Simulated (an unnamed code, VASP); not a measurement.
**Rb in two plane-wave programs**

Wanted: the spread between two codes on one cell, functional and k mesh.

Method: plane waves, with VASP 6.6.1 beside it; relaxation of cell and atoms at PBEsol, in the unnamed code.

## 1. Starting point

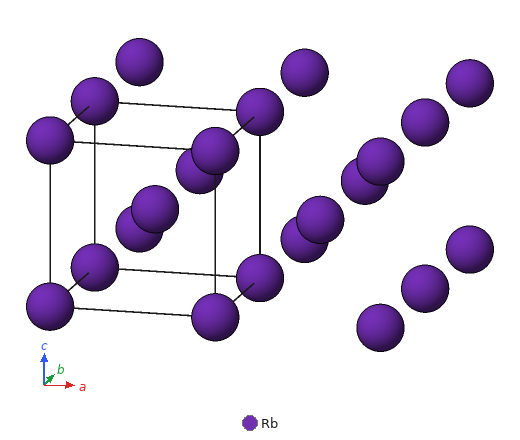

Start, viewed slightly off an axis; rubidium purple. 2×2×1 cells are drawn. This picture shows the conventional cell, with its axes. Some periodic images of atoms are drawn too.

## 2. The unnamed code: relaxation of cell and atoms, PBEsol

The unnamed code runs on its default PAW (the set named soft_2) files.

The relaxed volume is the usual yardstick between codes: its relative difference is about their pressure difference at one cell divided by the bulk modulus.

input.yaml

```yaml
crystal:
  lattice:
    - [-2.7925, 2.7925, 2.7925]
    - [2.7925, -2.7925, 2.7925]
    - [2.7925, 2.7925, -2.7925]
  atoms:
    - { symbol: Rb, position: [0.0, 0.0, 0.0] }
hamiltonian:
  xc: pbesol
  pseudopotentials: { kind: paw }
kpoints:
  mp_grid: { grid: [12, 12, 12] }
scf:
  occupations: { method: methfessel_paxton, width: 0.15 }
relax:
  f_tol: 0.01
  max_steps: 60
  cell: { stress_tol: 0.05 }
output:
  forces: true
  stress: true
```

Command:

```console
> dft run input.yaml --threads 4 --pin off --max-ram 9216MiB --backend cpu --events-out ev --progress --plain --runs-dir out
```

Numbers of over 12 decimals in the logs are rounded to 6 here.

The log of the run:

```text
Engine: dft, aarch64-unknown-linux-gnu
Pseudopotentials: kind: paw
Pseudopotential: Rb, paw, valence charge 9, recommended cutoff 420 eV (normal), Rb.paw
Functional definition: PBEsol
  exchange = pbesol_x
  correlation = pbesol_c
Crystal: 1 atoms, lattice volume = 87.104 Å³
Basis set: ecut = 420 eV, 1721 PW (Γ), exchange–correlation on 72×72×72 points (8 copies of the dense FFT grid, shifted against one another)
Bands: 9, of which v1, the nominal top of the filled ones, is band 5 counted from 1 (4 counted from 0)
Symmetry: 48 space group operations
Space group: Im-3m (ITA 229), of the structure as read, at distance tolerance 4.4e-5 Å
k-points: 72 of 1728
Non-local potential: Rb, projectors of the file, l = 0: 3, l = 1: 2, l = 2: 2
PAW form: soft (Blöchl's): semilocal exchange-correlation on the pseudo side does not see the compensation charge
PAW frozen core: Rb, regenerated for the run's functional, and the local potential with it (the file was generated under x = pbe(κ = 0.804, μ = 0.219515), c = pbe(β = 0.066725))
PAW one-centre angular grid: Rb, 110 points (default); XC on 64 Gauss nodes
Initial density: superposition of atomic densities (neutral atoms: chi_scale 0, normalization atom), corrected by the library's trained network
Initial wavefunctions: pseudopotential atomic-orbital guess
Functional: x = pbesol(κ = 0.804, μ = 0.123457), c = pbesol(β = 0.046)
SCF iter   1: F=—  HF=-3216.990588 eV  |F-HF|=—  |Δ(HF+E_count)|=         —  Δρ=6.27e-4  dr2=1.29e-4  ethr=1.77e-3  ⟨swp⟩=7.1  Hψ=5297  notcnv=0
preconditioner: auto → Kerker (q_TF=auto, 1.869 Å⁻¹)  [metal: Δε(μ)=0.044 eV  Ē_g=3.608 eV  σ=0.150 eV  W_gap=0.24  n_scr=12 (ndim 8)  ℏωp=4.0 eV  f_vac=0.000  D(μ)=1.10/eV (n_scr^D=0)]
SCF iter   2: F=—  HF=-3216.991234 eV  |F-HF|=—  |Δ(HF+E_count)|=   6.47e-4  S|Δr|=    0.00e0  Δρ=2.85e-4  dr2=2.57e-5  ethr=1.43e-6  ⟨swp⟩=3.2  Hψ=1757  notcnv=0
SCF iter   3: F=—  HF=-3216.991248 eV  |F-HF|=—  |Δ(HF+E_count)|=   1.31e-5  S|Δr|=    0.00e0  Δρ=4.20e-5  dr2=1.05e-6  ethr=2.85e-7  ⟨swp⟩=2.4  Hψ=957  notcnv=0
SCF iter   4: F=—  HF=-3216.991248 eV  |F-HF|=—  |Δ(HF+E_count)|=   4.67e-7  S|Δr|=    0.00e0  Δρ=1.46e-5  dr2=3.01e-7  ethr=1.11e-9  ⟨swp⟩=4.6  Hψ=1990  notcnv=0
SCF iter   5: F=-3216.991248 eV  HF=-3216.991248 eV  |F-HF|=5.29e-9  |Δ(HF+E_count)|=   2.41e-8  S|Δr|=    0.00e0  Δρ=4.61e-6  dr2=4.36e-8  ethr=1.11e-9  ⟨swp⟩=4.1  Hψ=1929  notcnv=0
SCF 1 converged in 5 iterations: F = -3216.991248 eV  dr2 = 4.36e-8
  greatest PAW one-centre occupation: 0.975 electrons in one spin orbital (limit 2), on the Rb atom at site 0 (counted from 0), in its partial waves of l = 0
relax step   1: F+E_penalty+E_count = -3216.99124809 eV  Δ(F+E_penalty+E_count) = +0.000e0 eV  max|allowed force component| = 0.000e0 eV/Å  Δτ_max = 0.0000 Å  P = -0.023 GPa  Ω = 87.104 Å³  (5 SCF iters, dr2 threshold 1.00e-7 eV, accepted)
Initial density: handed on by an earlier stage of this run
Initial wavefunctions: pseudopotential atomic-orbital guess (no wavefunctions were taken with the density)
iter 1 solved again at ethr=9.15e-8 eV; its pass at ethr=3.10e-3 eV (dr2=8.24e-6 eV) is discarded
SCF iter   1: F=—  HF=-3216.991248 eV  |F-HF|=—  |Δ(HF+E_count)|=         —  Δρ=4.60e-6  dr2=4.41e-8  ethr=9.15e-8  ⟨swp⟩=4.0  Hψ=7738  notcnv=0
SCF iter   2: F=—  HF=-3216.991248 eV  |F-HF|=—  |Δ(HF+E_count)|=   2.23e-7  S|Δr|=    0.00e0  Δρ=3.32e-6  dr2=2.44e-8  ethr=4.90e-10  ⟨swp⟩=2.1  Hψ=847  notcnv=0
SCF iter   3: F=—  HF=-3216.991248 eV  |F-HF|=—  |Δ(HF+E_count)|=  5.42e-10  S|Δr|=    0.00e0  Δρ=7.68e-7  dr2=3.56e-10  ethr=2.71e-10  ⟨swp⟩=2.4  Hψ=931  notcnv=0
SCF iter   4: F=—  HF=-3216.991248 eV  |F-HF|=—  |Δ(HF+E_count)|=  9.82e-11  S|Δr|=    0.00e0  Δρ=2.06e-7  dr2=3.65e-11  ethr=3.96e-12  ⟨swp⟩=2.1  Hψ=973  notcnv=0
SCF iter   5: F=-3216.991248 eV  HF=-3216.991248 eV  |F-HF|=1.82e-12  |Δ(HF+E_count)|=  2.91e-11  S|Δr|=    0.00e0  Δρ=4.05e-8  dr2=1.88e-12  ethr=1.00e-12  ⟨swp⟩=5.8  Hψ=2342  notcnv=0
SCF 2 converged in 5 iterations: F = -3216.991248 eV  dr2 = 1.88e-12
relax step   2: F+E_penalty+E_count = -3216.99124809 eV  Δ(F+E_penalty+E_count) = -5.597e-9 eV  max|allowed force component| = 0.000e0 eV/Å  Δτ_max = 0.0000 Å  P = -0.023 GPa  Ω = 87.104 Å³  stress off target by 2.33e-2 GPa  SCF on the basis re-selected at this cell (its energy is not comparable with the rows above)  (5 SCF iters)
basis re-selected at this cell: Δ(F+E_penalty+E_count) = -5.597e-9 eV, ΔP = +0.000 GPa vs the last step (what re-selecting the basis moved, of the pressure what is left beyond the Pulay correction that the steps carried, after the strain that the cell walked since its last selection, with what the two solves' SCF thresholds leave and, on support functions, any second-order correction that the steps lacked; it is no measure of the basis error at this ecutwfc). This SCF's stress stands 2.33e-2 GPa from its target on what of the cell is left free (relax.cell.stress_tol is 5.00e-2 GPa) and its largest allowed force component is 0.00e0 eV/Å (relax.f_tol is 1.00e-2 eV/Å): [rest of the remark cut]
SCF converged after 5 iterations
Stability not checked: this state was not tested for a lower state beside it, because cold or Methfessel-Paxton smearing, or corrected tetrahedra, fill the levels in a way that the test cannot read (fill_not_monotonic; see scf.lower_state_search)
Free energy (F): -3216.991248 eV
Harris-Foulkes:  -3216.991248 eV  (|F-HF|=1.82e-12)
Internal energy: -3216.990129 eV  (E = F + TS)
E sigma→0 (E₀):  -3216.990968 eV
Entropy (-TS):   -0.001119 eV (-1.119 meV/atom)
Fermi energy:    2.049299 eV
--- Per-component energies (eV) ---
  E_band       = -117.386251
  E_kinetic    = 190.870337
  E_local      = -701.184742  (includes V_loc(G=0)·N_el)
  E_nonlocal   = 175.159696
  E_hartree    = 195.094941
  E_xc         = -127.766144
  E_vxc        = -134.287131  (∫ρ·V_xc dr)
  E_paw        = -2569.279168  (= ΣΔE_a)
  E_vpaw       = -38.134269  (= ΣTr[D̂ρ^β])
  E_aug_tail   = -0.000001  (compensation charges beyond the density's cutoff)
  E_ewald      = -380.008719
  E_core_change = 0.123671  (= ΣΔE_core)
  E_smearing   = -0.001119  (= −TS)
  E_closure    = -0.000000  (closes the sum)
  Σ components = -3216.991248   (vs F -3216.991248, Δ=0.00e0)
--- Forces (eV/Å), atoms counted from 1 ---
  atom   1  Rb    -0.00000000    -0.00000000     0.00000000
  max |Σ_I F_I| component: 1.64e-32 eV/Å
--- Stress (GPa, compression-positive) ---
       -0.023306      -0.000000      -0.000000
        0.000000      -0.023306      -0.000000
       -0.000000      -0.000000      -0.023306
  P = ⅓ Tr σ = -0.0233 GPa (-0.233 kbar)
--- Relaxed structure (1 steps of the walk, 1 accepted, 1 SCFs on fresh bases) ---
  F+E_penalty+E_count = -3216.99124809 eV   max|allowed force component| = 0.000e0 eV/Å   (the final SCF, on the basis selected at the relaxed cell)
  cell:  # Å, volume = 87.1043 Å³
    - [-2.7925, 2.7925, 2.7925]
    - [2.7925, -2.7925, 2.7925]
    - [2.7925, 2.7925, -2.7925]
  atoms:
    - { symbol: Rb, position: [0.0, 0.0, 0.0] }
```

Wall time 1.8 s (4 threads of Arm Neoverse V1, shared host); peak memory 0.37 GiB.

## 3. VASP: relaxation of cell and atoms, PBEsol

The same cell, functional, mesh and smearing now go to VASP, with its own data sets and cutoff.

Lines of VASP's logs that name or quote its potential files are left out.

INCAR

```
SYSTEM = Rb
PREC = Accurate
ENCUT = 520
EDIFF = 1E-07
NELM = 100
ISMEAR = 1
SIGMA = 0.15
LREAL = .FALSE.
ALGO = Normal
GGA = PS
NBANDS = 10
LORBIT = 11
LWAVE = .FALSE.
LCHARG = .FALSE.
KPAR = 4
IBRION = 2
NSW = 50
ISIF = 3
EDIFFG = -0.005
LASPH = .TRUE.
```

POSCAR

```
Rb
1.0
   -2.7925000000      2.7925000000      2.7925000000
    2.7925000000     -2.7925000000      2.7925000000
    2.7925000000      2.7925000000     -2.7925000000
Rb
1
Direct
    0.0000000000      0.0000000000      0.0000000000
```

KPOINTS

```
Automatic mesh
0
Gamma
12 12 12
0 0 0
```

PAW data sets: Rb_sv (PBE family, release 64).

Command:

```console
> mpirun -np 4 vasp_std
```

The log of the run:

```text
[banner, memory and clock lines left out]
running    4 mpi-ranks, on    1 nodes
 distrk:  each k-point on    1 cores,    4 groups
 distr:  one band on    1 cores,    1 groups

 POSCAR found type information on POSCAR Rb
 POSCAR found :  1 types and       1 ions
|                                                                             |
|               ----> ADVICE to this user running VASP <----                  |
|                                                                             |
|     You enforced a specific xc type in the INCAR file but a different       |
|     [... a line on the potential file left out ...]
|     I HOPE YOU KNOW WHAT YOU ARE DOING!                                     |
|                                                                             |

 LDA part: xc-table for (Slater+PW92), standard interpolation
 POSCAR, INCAR and KPOINTS ok, starting setup
 FFT: planning ... GRIDC
 FFT: planning ... GRID_SOFT
 FFT: planning ... GRID
 WAVECAR not read
 entering main loop
       N       E                     dE             d eps       ncg     rms          rms(c)
DAV:   1     0.416799278117E+02    0.41680E+02   -0.33154E+03  1440   0.659E+02
DAV:   2     0.151031821553E+01   -0.40170E+02   -0.39248E+02  1620   0.125E+02
DAV:   3    -0.927091511973E+00   -0.24374E+01   -0.24281E+01  1958   0.310E+01
DAV:   4    -0.102187758938E+01   -0.94786E-01   -0.94634E-01  2046   0.506E+00
DAV:   5    -0.102367473851E+01   -0.17971E-02   -0.17964E-02  1906   0.616E-01    0.119E+00
DAV:   6    -0.102316545468E+01    0.50928E-03   -0.24261E-03  2054   0.275E-01    0.721E-01
DAV:   7    -0.102338873911E+01   -0.22328E-03   -0.38648E-03  2026   0.349E-01    0.557E-02
DAV:   8    -0.102346457272E+01   -0.75834E-04   -0.14190E-04  1660   0.102E-01    0.167E-02
DAV:   9    -0.102347279422E+01   -0.82215E-05   -0.11504E-05  2084   0.242E-02    0.563E-03
DAV:  10    -0.102347244352E+01    0.35070E-06   -0.33714E-06  1974   0.103E-02    0.707E-04
DAV:  11    -0.102347246221E+01   -0.18689E-07   -0.12377E-07  1520   0.213E-03
   1 F= -.10234725E+01 E0= -.10230997E+01  d E =-.102347E+01
 curvature:   0.00 expect dE= 0.000E+00 dE for cont linesearch  0.000E+00
 trial: gam= 0.00000 g(F)=  0.135E-61 g(S)=  0.225E-04 ort = 0.000E+00 (trialstep = 0.100E+01)
 search vector abs. value=  0.225E-04
 bond charge predicted
       N       E                     dE             d eps       ncg     rms          rms(c)
DAV:   1    -0.102366356486E+01   -0.19112E-03   -0.40556E-03  1478   0.392E-01    0.601E-02
DAV:   2    -0.102353332553E+01    0.13024E-03   -0.32127E-04  1672   0.121E-01    0.306E-02
DAV:   3    -0.102348927053E+01    0.44055E-04   -0.22499E-04  2046   0.782E-02    0.651E-03
DAV:   4    -0.102349050735E+01   -0.12368E-05   -0.56049E-06  1644   0.170E-02    0.348E-03
DAV:   5    -0.102349238843E+01   -0.18811E-05   -0.82714E-07  2604   0.875E-03    0.212E-03
DAV:   6    -0.102349255259E+01   -0.16417E-06   -0.30952E-08   824   0.179E-03    0.375E-04
DAV:   7    -0.102349246376E+01    0.88834E-07   -0.88357E-09   768   0.935E-04
   2 F= -.10234925E+01 E0= -.10231193E+01  d E =-.200015E-04
 ZBRENT: can't locate minimum, use default step
 trial-energy change:   -0.000020  1 .order   -0.000020   -0.000022   -0.000017
 step:   4.0000(harm=  4.5156)  dis= 0.00000  next Energy=    -1.023523 (dE=-0.507E-04)
 bond charge predicted
       N       E                     dE             d eps       ncg     rms          rms(c)
DAV:   1    -0.102506967774E+01   -0.15771E-02   -0.36645E-02  1484   0.118E+00    0.181E-01
DAV:   2    -0.102389457481E+01    0.11751E-02   -0.28980E-03  1640   0.363E-01    0.918E-02
DAV:   3    -0.102350274874E+01    0.39183E-03   -0.20195E-03  2050   0.234E-01    0.194E-02
DAV:   4    -0.102351010467E+01   -0.73559E-05   -0.47268E-05  1644   0.502E-02    0.104E-02
DAV:   5    -0.102352094326E+01   -0.10839E-04   -0.73416E-06  2640   0.264E-02    0.633E-03
DAV:   6    -0.102352142858E+01   -0.48531E-06   -0.36261E-07  1994   0.536E-03    0.882E-04
DAV:   7    -0.102352116890E+01    0.25968E-06   -0.69859E-08   790   0.292E-03    0.155E-04
DAV:   8    -0.102352117107E+01   -0.21746E-08   -0.47363E-09   760   0.481E-04
   3 F= -.10235212E+01 E0= -.10231469E+01  d E =-.487089E-04
 curvature:  -2.21 expect dE=-0.193E-06 dE for cont linesearch -0.193E-06
 trial: gam=-0.05845 g(F)=  0.657E-62 g(S)=  0.873E-07 ort = 0.140E-05 (trialstep = 0.160E+01)
 search vector abs. value=  0.439E-09
 reached required accuracy - stopping structural energy minimisation
```

Parts of OUTCAR (step 3):

```text
ion  position               nearest neighbor table
   1  0.000  0.000  0.000-

  LATTYP: Found a body centered cubic cell.
 ALAT       =     5.5850000000

 Subroutine GETGRP returns: Found 48 space group operations
 (whereof 48 operations were pure point group operations)

The static configuration has the point symmetry O_h .

 Found     72 irreducible k-points:

   k-points           NKPTS =     72   k-points in BZ     NKDIM =     72   number of bands    NBANDS=     10

   dimension x,y,z NGX =    36 NGY =   36 NGZ =   36
   dimension x,y,z NGXF=    72 NGYF=   72 NGZF=   72

   ENCUT  =  520.0 eV  38.22 Ry    6.18 a.u.   8.99  8.99  8.99*2*pi/ulx,y,z

   NELECT =       9.0000    total number of electrons

 k-points in reciprocal lattice and weights: Automatic mesh
   0.00000000  0.00000000  0.00000000       0.001
   0.08333333  0.00000000  0.00000000       0.007
   0.16666667  0.00000000  0.00000000       0.007
   0.25000000  0.00000000  0.00000000       0.007
   0.33333333  0.00000000  0.00000000       0.007
   0.41666667  0.00000000  0.00000000       0.007
   0.50000000  0.00000000  0.00000000       0.003
   0.08333333  0.08333333  0.00000000       0.014
   0.16666667  0.08333333  0.00000000       0.028
[...]
0.50000000  0.50000000  0.41666667       0.007
   0.50000000  0.50000000  0.50000000       0.001

 average (electrostatic) potential at core
       1 -40.9322

 E-fermi :   0.0505

 k-point     1 :       0.0000    0.0000    0.0000
  band No.  band energies     occupation
      1     -28.7697      2.00000
      2     -12.8111      2.00000
      3     -12.8111      2.00000
      4     -12.8111      2.00000
      5      -1.9844      2.00000
      6       3.7868      0.00000
      7       3.7868      0.00000
      8       3.7868      0.00000
      9       4.7693      0.00000
     10       4.7693      0.00000

 k-point     2 :       0.0833    0.0000    0.0000
  band No.  band energies     occupation
      1     -28.7693      2.00000
      2     -12.8190      2.00000
      3     -12.8137      2.00000
      4     -12.8111      2.00000
      5      -1.8982      2.00000
      6       3.6587      0.00000
      7       3.6659      0.00000
      8       3.8673      0.00000
      9       4.5821      0.00000
     10       4.7355      0.00000

 k-point     3 :       0.1667    0.0000    0.0000
  band No.  band energies     occupation
      1     -28.7683      2.00000
      2     -12.8406      2.00000
      3     -12.8207      2.00000
      4     -12.8111      2.00000
      5      -1.6457      2.00000
      6       3.1868      0.00000
      7       3.3923      0.00000
      8       4.1063      0.00000
      9       4.4948      0.00000
     10       4.6824      0.00000

  Total       -0.0007767     -0.0007767     -0.0007767      0.0000000     -0.0000000      0.0000000
  in kB       -0.0143899     -0.0143899     -0.0143899      0.0000000     -0.0000000      0.0000000
  external PRESSURE =      -0.0143899 kB  Pullay stress =       0.0000000 kB

  energy-cutoff  :      520.00
  volume of cell :       86.48
      direct lattice vectors                 reciprocal lattice vectors
    -2.785785689  2.785785689  2.785785689     0.000000000  0.179482579  0.179482579
     2.785785689 -2.785785689  2.785785689     0.179482579  0.000000000  0.179482579
     2.785785689  2.785785689 -2.785785689     0.179482579  0.179482579  0.000000000

 POSITION                                       TOTAL-FORCE (eV/Angst)
 -----------------------------------------------------------------------------------
      0.00000      0.00000     -0.00000         0.000000      0.000000      0.000000
 -----------------------------------------------------------------------------------
    total drift:                               -0.000000      0.000000      0.000000

  FREE ENERGIE OF THE ION-ELECTRON SYSTEM (eV)
  ---------------------------------------------------
  free  energy   TOTEN  =        -1.0235211711 eV

  energy  without entropy=       -1.0223984863  energy(sigma->0) =       -1.02314694

 reached required accuracy - stopping structural energy minimisation

 total charge
# of ion       s       p       d       tot
------------------------------------------
    1        1.963   5.323   0.005   7.292

[... 3 further parts left out ...]
```

## 4. Side by side

Known differences besides the PAW data sets themselves: both relaxations stop at a tolerance, which leaves soft axes loose, and VASP keeps its plane-wave basis; the cutoff is 420 eV in the unnamed code and 520 eV in VASP; the unnamed code makes its cores anew for this functional, VASP keeps those of its PBE data sets; the unnamed code adds a Pulay correction to the stress that steers its cell, VASP none. Total energies have different zeros and are not compared.

The two programs side by side:

```tsv
quantity	unnamed code	VASP	difference
volume (Å³)	87.10	86.48	+0.72 %
edge a after relaxation, in the typed setting (Å)	4.837	4.825	+0.24 %
```

The walks stopped with -0.02 GPa left in the unnamed code and 0.00 GPa in VASP; each walk ends within a tolerance, so the volume difference is uncertain by about these residues over the bulk modulus, most in soft cells.

## 5. Outcome

| Quantity | Value |
| --- | --- |
| difference in volume (relaxation of cell and atoms, PBEsol) | 0.72 % |

In words: The difference in volume is 0.72 % (relaxation of cell and atoms, PBEsol), within the 1.2 % picked in this series as the mark of a large difference, as far as the stopping tolerances let one tell. Differences of this kind measure data sets and numerical settings, not the functional's error against experiment.

[Lines on the potential files, build, host, timing and source positions are cut from VASP's logs without a mark.]

[Logs are printed without paths, hosts, clocks, repeated set-up lines and the standing remarks that a program may print on its own settings, such as how far it seeks lower states.]

[Hosts, paths, dates, database ids (printed as entryN), source tags and the programs' standing remarks are cut or masked in the printed files.]
